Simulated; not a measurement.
# CH₄O₂Sn: a few dozen steps of dynamics

What does CH₄O₂Sn do in its first 30 fs with a Nosé-Hoover thermostat, with the temperature set to 700 K?

Program: an electronic-structure code, Gaussian basis. Level of theory: BLYP/def2-SVP. These are calculated values, not measurements.

1 further run of the same task is left out (for a known fault of the program).

### Step 1. Structure used throughout

The structure was relaxed beforehand with PBE0-D4 in a triple-zeta def2 set. Sn takes the def2 core potential; no spin-orbit term is included.

8 atoms, charge 0, spin multiplicity 1.

Atoms are counted from 1 here; the program's logs count them from 0.

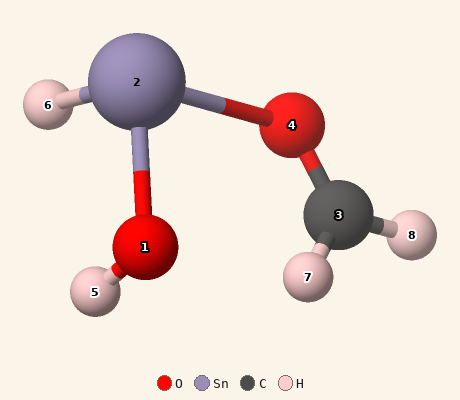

The structure; oxygen red, tin purple, carbon dark grey, hydrogen pink; atoms are numbered from 1 in the order of the file.

Coordinates:

```xyz
8
charge 0, multiplicity 1
O    -1.5965    0.2806   -0.4600
Sn   -0.8421    1.2214    1.1630
C     0.9497   -1.1947    0.0644
O     1.0787   -0.2686    0.8309
H    -1.3843    0.7413   -1.2751
H     0.0973    2.3987    0.1913
H     0.0171   -1.3198   -0.5086
H     1.7722   -1.9159   -0.0616
```

### Step 2. The run

Input file in.yaml:

```yaml
crystal:
  periodic: [false, false, false]
  atoms:
    - {symbol: O, position_ang: [-1.596472, 0.280609, -0.459976]}
    - {symbol: Sn, position_ang: [-0.842057, 1.221401, 1.162990]}
    - {symbol: C, position_ang: [0.949684, -1.194674, 0.064438]}
    - {symbol: O, position_ang: [1.078697, -0.268650, 0.830937]}
    - {symbol: H, position_ang: [-1.384292, 0.741278, -1.275073]}
    - {symbol: H, position_ang: [0.097297, 2.398672, 0.191314]}
    - {symbol: H, position_ang: [0.017137, -1.319753, -0.508628]}
    - {symbol: H, position_ang: [1.772207, -1.915884, -0.061602]}
basis:
  gaussian: {orbitals: def2-SVP}
hamiltonian: {xc: {name: BLYP}}
md: {timestep: 1 fs, n_steps: 30, ensemble: nvt_nose_hoover, temperature: 700, initial_velocities: maxwell_boltzmann, seed: 401}
```

The run is started by

```bash
> dft run in.yaml --threads 2 --pin off --events-out ev --progress --plain --max-ram 4352MiB
```

Log, cut to the lines that bear on the results:

```text
Functional definition: BLYP
  name "BLYP"
  cite "Becke, Phys. Rev. A 38, 3098 (1988) doi:10.1103/PhysRevA.38.3098"
  cite "Lee, Yang & Parr, Phys. Rev. B 37, 785 (1988) doi:10.1103/PhysRevB.37.785"
[...]
967 factors; their error is unknown
[...]
mean field -11020.64288871 eV, -405.0011561001 hartree, gradient 3.8e-5 eV, S^2 0.000000; 0 other end points of the search recorded, 0 dependent functions left out
[...]
reference -11020.64319907 eV, -405.0011675057 hartree; 24, 24 occupied and 64, 64 virtual orbitals, 967 factors
md step     0: t =     0.00 fs  T =   700.0 K  F+E_penalty+E_count = -11020.64288871 eV  E_kin = 0.542892 eV  conserved = -11020.09999672 eV  (29 SCF iters)
[...]
md step     7: t =     7.00 fs  T =   288.3 K  F+E_penalty+E_count = -11020.31456386 eV  E_kin = 0.223610 eV  conserved = -11020.09129255 eV  (31 SCF iters)
[...]
md step    14: t =    14.00 fs  T =   544.1 K  F+E_penalty+E_count = -11020.51440310 eV  E_kin = 0.421950 eV  conserved = -11020.09470871 eV  (31 SCF iters)
[...]
md step    21: t =    21.00 fs  T =   216.3 K  F+E_penalty+E_count = -11020.25551405 eV  E_kin = 0.167762 eV  conserved = -11020.09218766 eV  (32 SCF iters)
[...]
md step    28: t =    28.00 fs  T =   546.2 K  F+E_penalty+E_count = -11020.51352421 eV  E_kin = 0.423642 eV  conserved = -11020.09920585 eV  (30 SCF iters)
[...]
md step    29: t =    29.00 fs  T =   412.4 K  F+E_penalty+E_count = -11020.40405718 eV  E_kin = 0.319819 eV  conserved = -11020.09439972 eV  (31 SCF iters)
[...]
md step    30: t =    30.00 fs  T =   277.8 K  F+E_penalty+E_count = -11020.29507121 eV  E_kin = 0.215458 eV  conserved = -11020.09040152 eV  (31 SCF iters)
Total energy: -11020.29538707 eV, -404.9883856502 hartree
Atom 0 at    -1.666206     0.226580    -0.540576 Å, force     0.824945     0.150830    -0.418962 eV/Å
Atom 1 at    -0.852526     1.243412     1.178297 Å, force     0.269373    -0.137672    -1.198827 eV/Å
Atom 2 at     0.951209    -1.198999    -0.002323 Å, force     2.592469    -0.830712     1.086681 eV/Å
Atom 3 at     1.186487    -0.335726     0.863127 Å, force    -1.543155    -0.439562    -1.046869 eV/Å
Atom 4 at    -1.203809     0.327382    -1.434830 Å, force    -0.520664     0.220954     1.306892 eV/Å
Atom 5 at     0.438980     2.240482     0.223653 Å, force    -0.431467    -0.113184     0.257891 eV/Å
Atom 6 at    -0.065442    -1.418305    -0.504657 Å, force     0.789852     0.550237     0.468599 eV/Å
Atom 7 at     1.943292    -1.863747    -0.176912 Å, force    -1.981353     0.599111    -0.455405 eV/Å
Dipole moment:     0.313119    -0.377389    -0.126381 e Å
```

Wall time 46 s (2 threads of Arm Neoverse V1, shared host).

### Step 3. The trajectory

One row in 2; energies are counted from the first frame:

```
time (fs)  T (K)  potential (meV)  conserved (meV)  C3–H8 (Å)
      0.0    700              0.0             0.00      1.101
      2.0    527            142.3             7.95      1.053
      4.0    447            200.6             4.01      1.098
      6.0    349            278.0             5.36      1.173
      8.0    290            328.8             9.97      1.199
     10.0    477            176.9             2.90      1.155
     12.0    539            131.2             4.61      1.082
     14.0    544            128.5             5.29      1.068
     16.0    490            168.3             2.45      1.134
     18.0    267            347.1             7.49      1.198
     20.0    180            415.7             8.43      1.199
     22.0    295            324.3             5.09      1.133
     24.0    417            230.7             5.32      1.063
     26.0    546            130.8             3.76      1.076
     28.0    546            129.4             0.79      1.155
     30.0    278            347.8             9.59      1.207
```

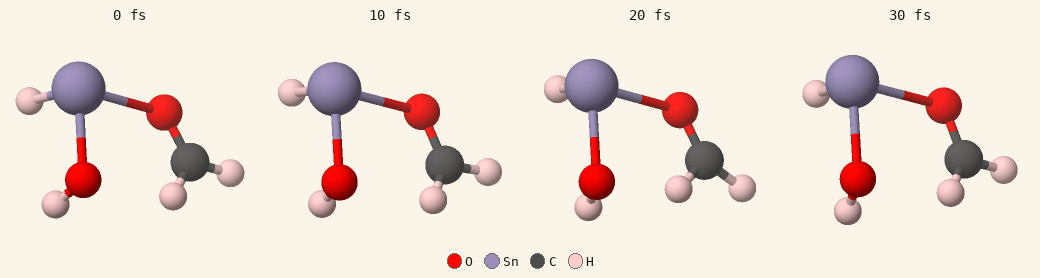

Four frames; sticks are those of the first frame.

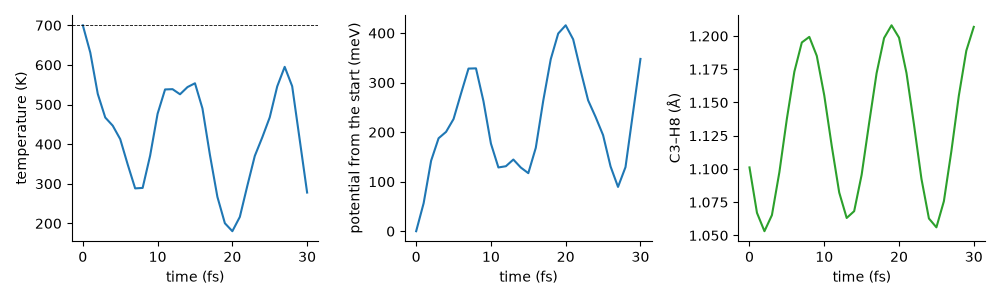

Temperature (the set value dashed), potential energy and the bond that swings most.

Positions (Å) and forces (eV/Å) at 30.0 fs:

```xyz
8

O    -1.666    0.227   -0.541    0.825    0.151   -0.419
Sn   -0.853    1.243    1.178    0.269   -0.138   -1.199
C     0.951   -1.199   -0.002    2.592   -0.831    1.087
O     1.186   -0.336    0.863   -1.543   -0.440   -1.047
H    -1.204    0.327   -1.435   -0.521    0.221    1.307
H     0.439    2.240    0.224   -0.431   -0.113    0.258
H    -0.065   -1.418   -0.505    0.790    0.550    0.469
H     1.943   -1.864   -0.177   -1.981    0.599   -0.455
```

### Step 4. Summary of results

```
                              quantity                          value
                                length             30 steps of 1.0 fs
     temperature, first and last frame                     700, 278 K
              temperature, second half  mean 388 K, from 180 to 595 K
                swing of the potential                        416 meV
largest change of the conserved energy                       9.97 meV
                        range of C3–H8               1.053 to 1.208 Å
```

What this shows: The temperature starts at 700 K and ranges from 180 to 700 K; in so small a system it swings widely. The conserved energy moves by 9.97 meV, 2.4 % of the potential's swing, so the step is short enough for this stretch. C3–H8 swings most, by 0.15 Å; no bond breaks. A run of 30 fs gives no averages.
